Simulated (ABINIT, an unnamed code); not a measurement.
# Er (P6_3/mmc): electron-phonon coupling, part 3 of 6

Wanted: the coupling constant λ of Er (P6_3/mmc) at ambient pressure.

ABINIT 10.8.3; DFT PBE, scalar-relativistic, plane waves, PseudoDojo norm-conserving, 4f in core pseudopotentials.

So far. Step 4 (Self-consistent run for the response): The cell stands at -1.1 GPa: the relaxation ran with a smoothed and higher cutoff and on another k mesh. Step 5 (Zone-centre response): The acoustic modes at Γ come out as far as 2.8 cm⁻¹ from zero, where they should vanish, a small numerical error. The relaxed cell has a = 3.564, c = 5.564 Å (conventional setting).

## (7) Interpolated phonon bands

anaddb transforms the dynamical matrices to force constants and back along the path; points of the mesh come back as solved, but for the sum rule and, in polar crystals, the LO-TO term at Γ; the rest is interpolation.

File anaddb.abi:

```
ddb_filepath "all_DDB"
output_file "anaddb.abo"
outdata_prefix "anaddb"
ifcflag 1
ngqpt 4 4 2
nqshft 1
q1shft 0.0 0.0 0.0
asr 1
chneut 0
dipdip 0
dipquad 0
quadquad 0
enunit 0
eivec 0
nph1l 93
qph1l 
    0.0 0.0 0.0 1.0
    0.05 0.0 0.0 1.0
    0.1 0.0 0.0 1.0
    0.15 0.0 0.0 1.0
    0.2 0.0 0.0 1.0
    0.25 0.0 0.0 1.0
    0.3 0.0 0.0 1.0
    0.35 0.0 0.0 1.0
    0.4 0.0 0.0 1.0
    0.45 0.0 0.0 1.0
    0.5 0.0 0.0 1.0
    0.48333333 0.03333333 0.0 1.0
    0.46666667 0.06666667 0.0 1.0
    0.45 0.1 0.0 1.0
    0.43333333 0.13333333 0.0 1.0
    0.41666667 0.16666667 0.0 1.0
    0.4 0.2 0.0 1.0
    0.38333333 0.23333333 0.0 1.0
    0.36666667 0.26666667 0.0 1.0
    0.35 0.3 0.0 1.0
    0.33333333 0.33333333 0.0 1.0
    0.3 0.3 0.0 1.0
    0.26666667 0.26666667 0.0 1.0
    0.23333333 0.23333333 0.0 1.0
    0.2 0.2 0.0 1.0
    0.16666667 0.16666667 0.0 1.0
    0.13333333 0.13333333 0.0 1.0
    0.1 0.1 0.0 1.0
    0.06666667 0.06666667 0.0 1.0
    0.03333333 0.03333333 0.0 1.0
    0.0 0.0 0.0 1.0
    0.0 0.0 0.05 1.0
    0.0 0.0 0.1 1.0
    0.0 0.0 0.15 1.0
    0.0 0.0 0.2 1.0
    0.0 0.0 0.25 1.0
    0.0 0.0 0.3 1.0
    0.0 0.0 0.35 1.0
    0.0 0.0 0.4 1.0
    0.0 0.0 0.45 1.0
    0.0 0.0 0.5 1.0
    0.05 0.0 0.5 1.0
    0.1 0.0 0.5 1.0
    0.15 0.0 0.5 1.0
    0.2 0.0 0.5 1.0
    0.25 0.0 0.5 1.0
    0.3 0.0 0.5 1.0
    0.35 0.0 0.5 1.0
    0.4 0.0 0.5 1.0
    0.45 0.0 0.5 1.0
    0.5 0.0 0.5 1.0
    0.48333333 0.03333333 0.5 1.0
    0.46666667 0.06666667 0.5 1.0
    0.45 0.1 0.5 1.0
    0.43333333 0.13333333 0.5 1.0
    0.41666667 0.16666667 0.5 1.0
    0.4 0.2 0.5 1.0
    0.38333333 0.23333333 0.5 1.0
    0.36666667 0.26666667 0.5 1.0
    0.35 0.3 0.5 1.0
    0.33333333 0.33333333 0.5 1.0
    0.3 0.3 0.5 1.0
    0.26666667 0.26666667 0.5 1.0
    0.23333333 0.23333333 0.5 1.0
    0.2 0.2 0.5 1.0
    0.16666667 0.16666667 0.5 1.0
    0.13333333 0.13333333 0.5 1.0
    0.1 0.1 0.5 1.0
    0.06666667 0.06666667 0.5 1.0
    0.03333333 0.03333333 0.5 1.0
    0.0 0.0 0.5 1.0
    0.5 0.0 0.5 1.0
    0.5 0.0 0.45 1.0
    0.5 0.0 0.4 1.0
    0.5 0.0 0.35 1.0
    0.5 0.0 0.3 1.0
    0.5 0.0 0.25 1.0
    0.5 0.0 0.2 1.0
    0.5 0.0 0.15 1.0
    0.5 0.0 0.1 1.0
    0.5 0.0 0.05 1.0
    0.5 0.0 0.0 1.0
    0.33333333 0.33333333 0.5 1.0
    0.33333333 0.33333333 0.45 1.0
    0.33333333 0.33333333 0.4 1.0
    0.33333333 0.33333333 0.35 1.0
    0.33333333 0.33333333 0.3 1.0
    0.33333333 0.33333333 0.25 1.0
    0.33333333 0.33333333 0.2 1.0
    0.33333333 0.33333333 0.15 1.0
    0.33333333 0.33333333 0.1 1.0
    0.33333333 0.33333333 0.05 1.0
    0.33333333 0.33333333 0.0 1.0
```

File mrgddb.in:

```
all_DDB
merged
8
dfpt_gammao_DDB
dfpt_qo_DS1_DDB
dfpt_qo_DS2_DDB
dfpt_qo_DS3_DDB
dfpt_qo_DS4_DDB
dfpt_qo_DS5_DDB
dfpt_qo_DS6_DDB
dfpt_qo_DS7_DDB
```

On the command line:

```console
mrgddb < mrgddb.in > mrgddb.log
OMP_NUM_THREADS=1 anaddb anaddb.abi > anaddb.log
```

Numbers of over 12 decimals in the logs are rounded to 6 here.

anaddb.abo, the main output file:

```text
[banners, grids, parts of the stress and lines that vanish by symmetry left out]
-outvars_anaddb: echo values of input variables ----------------------

 Flags :
[...]
Phonon wavevector (reduced coordinates) :  0.00000  0.00000  0.00000
 Phonon energies in Hartree :
[...]
Phonon frequencies in cm-1    :
-  0.000000E+00  0.000000E+00  0.000000E+00  6.694890E+01  6.694890E+01
-  1.136278E+02
[...]
Phonon wavevector (reduced coordinates) :  0.05000  0.00000  0.00000
 Phonon energies in Hartree :
[...]
Phonon frequencies in cm-1    :
-  8.533080E+00  9.445931E+00  1.610779E+01  6.769591E+01  6.849047E+01
-  1.137061E+02
[...]
Phonon wavevector (reduced coordinates) :  0.10000  0.00000  0.00000
 Phonon energies in Hartree :
[...]
Phonon frequencies in cm-1    :
-  1.738588E+01  1.873754E+01  3.161894E+01  6.977919E+01  7.264421E+01
-  1.138613E+02
[...]
Phonon wavevector (reduced coordinates) :  0.15000  0.00000  0.00000
 Phonon energies in Hartree :
[...]
Phonon frequencies in cm-1    :
-  2.645563E+01  2.771700E+01  4.604253E+01  7.288634E+01  7.827654E+01
-  1.138873E+02
[...]
Phonon wavevector (reduced coordinates) :  0.20000  0.00000  0.00000
 Phonon energies in Hartree :
[...]
Phonon frequencies in cm-1    :
-  3.521756E+01  3.622862E+01  5.904236E+01  7.678943E+01  8.412691E+01
-  1.135347E+02
[...]
Phonon wavevector (reduced coordinates) :  0.25000  0.00000  0.00000
 Phonon energies in Hartree :
[...]
Phonon frequencies in cm-1    :
-  4.296692E+01  4.412838E+01  7.038065E+01  8.137560E+01  8.922232E+01
-  1.126048E+02
  Phonon wavevector (reduced coordinates) :  0.30000  0.00000  0.00000
 Phonon energies in Hartree :
[...]
Phonon frequencies in cm-1    :
-  4.908203E+01  5.128002E+01  7.974449E+01  8.648327E+01  9.315378E+01
-  1.110291E+02
  Phonon wavevector (reduced coordinates) :  0.35000  0.00000  0.00000
 Phonon energies in Hartree :
[...]
Phonon frequencies in cm-1    :
-  5.328058E+01  5.751972E+01  8.647974E+01  9.169066E+01  9.631944E+01
-  1.089270E+02
  Phonon wavevector (reduced coordinates) :  0.40000  0.00000  0.00000
 Phonon energies in Hartree :
[...]
Phonon frequencies in cm-1    :
-  5.573320E+01  6.258224E+01  8.990378E+01  9.627438E+01  9.952865E+01
-  1.066496E+02
  Phonon wavevector (reduced coordinates) :  0.45000  0.00000  0.00000
 Phonon energies in Hartree :
[...]
Phonon frequencies in cm-1    :
-  5.690050E+01  6.601936E+01  9.095119E+01  9.942915E+01  1.022067E+02
-  1.047938E+02
  Phonon wavevector (reduced coordinates) :  0.50000  0.00000  0.00000
 Phonon energies in Hartree :
[...]
Phonon frequencies in cm-1    :
-  5.722927E+01  6.726300E+01  9.112558E+01  1.005536E+02  1.032218E+02
-  1.040598E+02
  Phonon wavevector (reduced coordinates) :  0.48333  0.03333  0.00000
 Phonon energies in Hartree :
[...]
Phonon frequencies in cm-1    :
-  5.774402E+01  6.746766E+01  9.100022E+01  1.005208E+02  1.030651E+02
-  1.038221E+02
  Phonon wavevector (reduced coordinates) :  0.46667  0.06667  0.00000
 Phonon energies in Hartree :
[...]
Phonon frequencies in cm-1    :
-  5.923828E+01  6.807837E+01  9.060222E+01  1.004576E+02  1.025996E+02
-  1.031161E+02
  Phonon wavevector (reduced coordinates) :  0.45000  0.10000  0.00000
 Phonon energies in Hartree :
[...]
Phonon frequencies in cm-1    :
-  6.157457E+01  6.908537E+01  8.989265E+01  1.004429E+02  1.018387E+02
-  1.019632E+02
[...]
Phonon wavevector (reduced coordinates) :  0.10000  0.00000  0.50000
 Phonon energies in Hartree :
[...]
Phonon frequencies in cm-1    :
-  5.197790E+01  5.197790E+01  5.359275E+01  5.359275E+01  8.470866E+01
-  8.470866E+01
  Phonon wavevector (reduced coordinates) :  0.15000  0.00000  0.50000
 Phonon energies in Hartree :
[...]
Phonon frequencies in cm-1    :
-  5.566483E+01  5.566483E+01  5.780574E+01  5.780574E+01  8.768758E+01
-  8.768758E+01
  Phonon wavevector (reduced coordinates) :  0.20000  0.00000  0.50000
 Phonon energies in Hartree :
[...]
Phonon frequencies in cm-1    :
-  6.002129E+01  6.002129E+01  6.150639E+01  6.150639E+01  9.127472E+01
-  9.127472E+01
  Phonon wavevector (reduced coordinates) :  0.25000  0.00000  0.50000
 Phonon energies in Hartree :
[...]
Phonon frequencies in cm-1    :
-  6.425938E+01  6.425938E+01  6.454688E+01  6.454688E+01  9.478354E+01
-  9.478354E+01
  Phonon wavevector (reduced coordinates) :  0.30000  0.00000  0.50000
 Phonon energies in Hartree :
[...]
Phonon frequencies in cm-1    :
-  6.609377E+01  6.609377E+01  6.881411E+01  6.881411E+01  9.762939E+01
-  9.762939E+01
  Phonon wavevector (reduced coordinates) :  0.35000  0.00000  0.50000
 Phonon energies in Hartree :
[...]
Phonon frequencies in cm-1    :
-  6.719127E+01  6.719127E+01  7.247992E+01  7.247992E+01  9.956250E+01
-  9.956250E+01
[...]
Phonon wavevector (reduced coordinates) :  0.33333  0.33333  0.05000
 Phonon energies in Hartree :
[...]
Phonon frequencies in cm-1    :
-  7.981703E+01  7.981703E+01  8.747889E+01  8.747889E+01  9.304239E+01
-  1.016423E+02
  Phonon wavevector (reduced coordinates) :  0.33333  0.33333  0.00000
 Phonon energies in Hartree :
[...]
Phonon frequencies in cm-1    :
-  8.247171E+01  8.247171E+01  8.509657E+01  8.509657E+01  9.299435E+01
-  1.017010E+02
-
```

Read from the output:

```
lowest frequency on the path : 0 cm⁻¹
```

Anaddb. Phonon branches along the path, in cm⁻¹:

```
    point  branch 1  branch 2  branch 3  branch 4  branch 5  branch 6
        Γ         0         0         0        67        67       114
        M        57        67        91       101       103       104
        K        82        82        85        85        93       102
        Γ         0         0         0        67        67       114
        A        49        49        49        49        82        82
        L        68        68        78        78       101       101
        H        52        52        97        97       102       102
        A        49        49        49        49        82        82
jump to L        68        68        78        78       101       101
        M        57        67        91       101       103       104
jump to H        52        52        97        97       102       102
        K        82        82        85        85        93       102
```

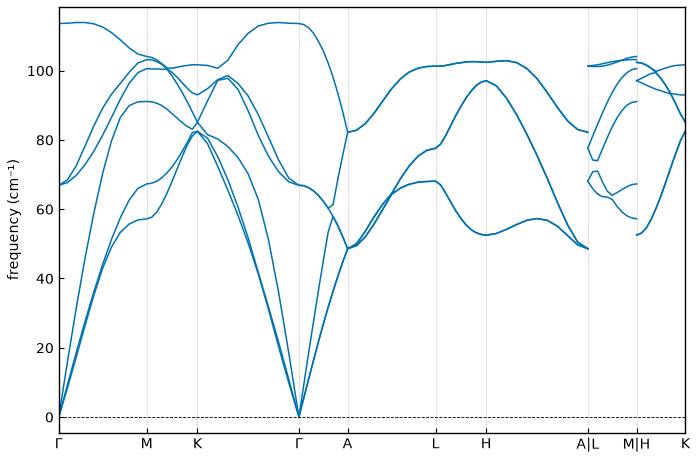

Phonon branches along the path.

All branches are real along the path.

## (8) Sums over the zone

Sums over the zone need many more wavevectors than were solved, so the interpolation is sampled on a dense mesh.

File anaddb.abi:

```
ddb_filepath "all_DDB"
output_file "anaddb.abo"
outdata_prefix "anaddb"
ifcflag 1
ngqpt 4 4 2
nqshft 1
q1shft 0.0 0.0 0.0
asr 1
chneut 0
dipdip 0
dipquad 0
quadquad 0
prtdos 2
ng2qpt 15 15 8
dosdeltae 4.5563e-06
ntemper 11
temperinc 100.0
tempermin 0.0
```

On the command line:

```console
OMP_NUM_THREADS=1 anaddb anaddb.abi > anaddb.log
```

anaddb.abo, the main output file:

```text
[banners, grids, parts of the stress and lines that vanish by symmetry left out]
-outvars_anaddb: echo values of input variables ----------------------

 Flags :
     ifcflag         1
 Miscellaneous information :
         asr         1
      chneut         0
 Interatomic Force Constants Inputs :
      dipdip         0
     dipquad         0
    quadquad         0
      ifcana         0
      ifcout         0
 Description of grid 1 :
        brav         1
       ngqpt         4         4         2
      nqshft         1
      q1shft
                     0.00000000E+00  0.00000000E+00  0.00000000E+00
 Phonon DOS information :
   dosdeltae  4.55630000E-06
    dossmear  4.55633525E-06
 Description of grid 2 (Fourier interp. or BZ sampling):
      ng2qpt        15        15         8
      ngrids         4
      q2shft         0.00000000E+00  0.00000000E+00  0.00000000E+00

================================================================================

 read the DDB information and perform some checks

  ==== Info on the Cryst% object ====
 Real(R)+Recip(G) space primitive vectors, cartesian coordinates (Bohr,Bohr^-1):
 R(1)=  6.7348392  0.0000000  0.0000000  G(1)=  0.1484816  0.0857259  0.0000000
 R(2)= -3.3674196  5.8325418  0.0000000  G(2)=  0.0000000  0.1714518  0.0000000
 R(3)=  0.0000000  0.0000000 10.5137829  G(3)=  0.0000000  0.0000000  0.0951132
 Unit cell volume ucvol=  4.1299434E+02 bohr^3
 Angles (23,13,12)=  9.00000000E+01  9.00000000E+01  1.20000000E+02 degrees
 Time-reversal symmetry is present
 Reduced atomic positions [iatom, xred, symbol]:
    1)    0.3333333  0.6666667  0.2500000  Er
    2)    0.6666667  0.3333333  0.7500000  Er

 DDB file with 8 blocks has been read.

================================================================================

 Calculation of the interatomic forces

       Homogeneous q point set in the B.Z.
 Grid q points  :       32
  1)   0.00000000E+00  0.00000000E+00  0.00000000E+00
  2)   2.50000000E-01  0.00000000E+00  0.00000000E+00
  3)   5.00000000E-01  0.00000000E+00  0.00000000E+00
  4)  -2.50000000E-01  0.00000000E+00  0.00000000E+00
  5)   0.00000000E+00  2.50000000E-01  0.00000000E+00
  6)   2.50000000E-01  2.50000000E-01  0.00000000E+00
  7)   5.00000000E-01  2.50000000E-01  0.00000000E+00
  8)  -2.50000000E-01  2.50000000E-01  0.00000000E+00
  9)   0.00000000E+00  5.00000000E-01  0.00000000E+00
 10)   2.50000000E-01  5.00000000E-01  0.00000000E+00
 11)   5.00000000E-01  5.00000000E-01  0.00000000E+00
 12)  -2.50000000E-01  5.00000000E-01  0.00000000E+00
 13)   0.00000000E+00 -2.50000000E-01  0.00000000E+00
 14)   2.50000000E-01 -2.50000000E-01  0.00000000E+00
[...]
26)   2.50000000E-01  5.00000000E-01  5.00000000E-01
 27)   5.00000000E-01  5.00000000E-01  5.00000000E-01
 28)  -2.50000000E-01  5.00000000E-01  5.00000000E-01
 29)   0.00000000E+00 -2.50000000E-01  5.00000000E-01
 30)   2.50000000E-01 -2.50000000E-01  5.00000000E-01
 31)   5.00000000E-01 -2.50000000E-01  5.00000000E-01
 32)  -2.50000000E-01 -2.50000000E-01  5.00000000E-01

 The interatomic forces have been obtained

================================================================================

 Calculation of phonon density of states

 Average speed of sound partial sums:     0.9250741799E-03 (at units)
-                                   =           2.0238 [km/s]

 Debye frequency from partial sums:     0.4841859513E-03 (Ha)
-                                 =     0.3185790519E+01 (THz)
-Debye temperature from partial sums:     0.1528938308E+03 (K)

 Average speed of sound:     0.9176082932E-03 (at units)
-                      =           2.0074 [km/s]

 Debye frequency from DOS:     0.4802782891E-03 (Ha)
-                        =     0.3160079336E+01 (THz)
-Debye temperature from DOS:     0.1516598887E+03 (K)

-
```

Numbers from this step:

| Property | Result |
| --- | --- |
| share of modes beyond 3i cm⁻¹ on the dense interpolated mesh | 0 |
| zero-point energy per atom | 14.62 meV |
| heat capacity at 300 K | 24.63 J/(mol atoms K) |
| vibrational entropy at 300 K | 50.45 J/(mol atoms K) |

The phonon density of states has structure finer than the step of the table below, so its rows give means over 10 cm⁻¹, whole bins alone (the curve runs from -30 to 144 cm⁻¹). Peaks (cm⁻¹: height): 58.0: 0.114, 84.0: 0.106, 101.0: 0.211.

Tetrahedra. Table of phonon density of states by wavenumber; means over each step:

```
wavenumber (cm⁻¹)  phonon density of states (1/cm⁻¹/cell)
              -10                                       0
                0                                  2.3e-5
               10                                  6.8e-4
               20                                 0.00351
               30                                 0.00866
               40                                  0.0181
               50                                  0.0502
               60                                  0.0965
               70                                  0.0734
               80                                  0.0855
               90                                  0.0894
              100                                   0.137
              110                                  0.0360
              120                                       0
```

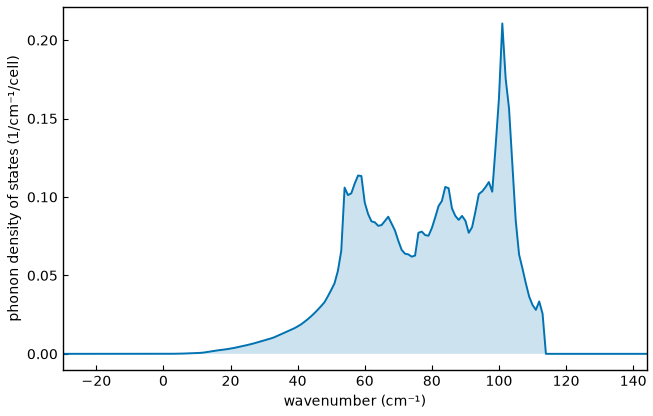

Phonon density of states, plotted against wavenumber.

Harmonic thermodynamic functions per atom, summed over the density of states scaled to three modes an atom; melting is ignored. Thermodynamic functions:

```
T (K)  F_vib (meV/atom)  S (J/mol-atom/K)  C_V (J/mol-atom/K)
    0             14.62                 0                   0
   50             12.82             10.49               16.49
  100              3.58             24.26               22.32
  200            -30.86             40.53               24.25
  300            -78.34             50.45               24.63
  400            -134.5             57.56               24.77
  500            -197.1             63.09               24.83
  600            -264.9             67.63               24.86
  700            -337.1             71.46               24.89
  800            -412.9             74.78                24.9
  900            -491.9             77.72               24.91
 1000            -573.9             80.34               24.91
```

At 300 K the heat capacity has reached 99 % of the Dulong-Petit value.

## (9) Levels on a dense mesh

The coupling is a sum over pairs of states at the Fermi level and needs a much denser mesh than the density does.

File nscf.abi:

```
# bands on a dense mesh
iscf -2
getden_filepath "gso_DEN"
tolwfr 1.0d-16
nbdbuf 2
prtwf 1

# basis, mesh and filling
ecut 22.0
ngkpt 24 24 12
nshiftk 1
shiftk 0.0 0.0 0.0
istwfk *1
occopt 7
tsmear 0.01
nband 18
nstep 100
diemac 1000000.0
prtebands 0
prtgsr 0

# cell and atoms
acell 3*1.0 Angstrom
rprim 
    3.563923418 0.0 0.0
    -1.781961709 3.086448217 0.0
    0.0 0.0 5.563654283
ntypat 1
znucl 68
natom 2
typat 1 1
xred 
    1/3 2/3 0.25
    2/3 1/3 0.75
pp_dirpath "./pseudo"
pseudos "Er.upf"
```

On the command line:

```console
OMP_NUM_THREADS=1 mpirun -n 16 abinit nscf.abi > nscf.log
```

nscf.abo, the main output file:

```text
[banners, grids, parts of the stress and lines that vanish by symmetry left out]
- input  file    -> nscf.abi
- output file    -> nscf.abo
- root for input  files -> nscfi
[...]
Symmetries : space group P6_3/m m c (#194); Bravais hP (primitive hexag.)
[...]
mpw =        2070          nfft =       43200          nkpt =         427
[...]
== DATASET  1 ==================================================================
[...]
cutoff_energies: {ecut:  22.0, pawecutdg:  -1.0, }
[...]
-outvars: echo values of variables after computation
            acell      1.8897261259E+00  1.8897261259E+00  1.8897261259E+00 Bohr
================================================================================
```

[end of part 3 of 6]

[Host names and launcher messages were left out of these logs when they were recorded.]

[Logs are printed without paths, hosts, clocks, repeated set-up lines and the standing remarks that a program may print on its own settings, such as how far it seeks lower states.]

[Hosts, paths, dates, database ids (printed as entryN), source tags and the programs' standing remarks are cut or masked in the printed files.]
